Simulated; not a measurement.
# How volume shifts the phonons of MgO

Periclase (MgO, space group Fm3̄m, No. 225); a = 4.159 Å. Phonons computed with LDA in the unnamed code at this volume V and at 0.97 and 1.03 V.

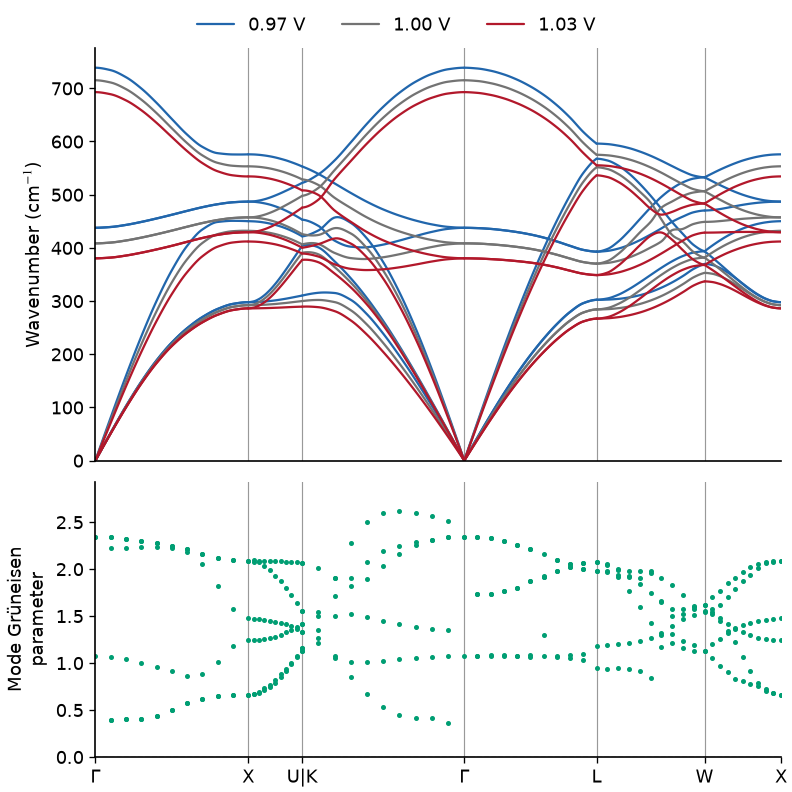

From 97 to 103 % of the volume the highest frequency goes from 739 cm⁻¹ to 693 cm⁻¹. Every branch softens as the crystal expands. The lower panel gives the mode Grüneisen parameters, −d ln ω / d ln V, one dot for each branch and wavevector. Their median on this path is 1.48.

Measured cost of this study's runs, whether or not they are used above (unnamed code, LDA, MgO, 2 atoms, k-mesh 8×8×8, cutoff 420 eV), all on 4 threads of Arm Neoverse N1, shared host:

| run | q-mesh | runs | wall time |
| --- | --- | --- | --- |
| SCF | – | 3 | 0.67 to 0.93 s each |
| cell relaxation | – | 2 | 2.1 to 5.9 s each |
| DFPT phonons and Raman tensors | – | 1 | 69 s |
| DFPT phonons | 4×4×4 | 3 | 48 to 62 s each |
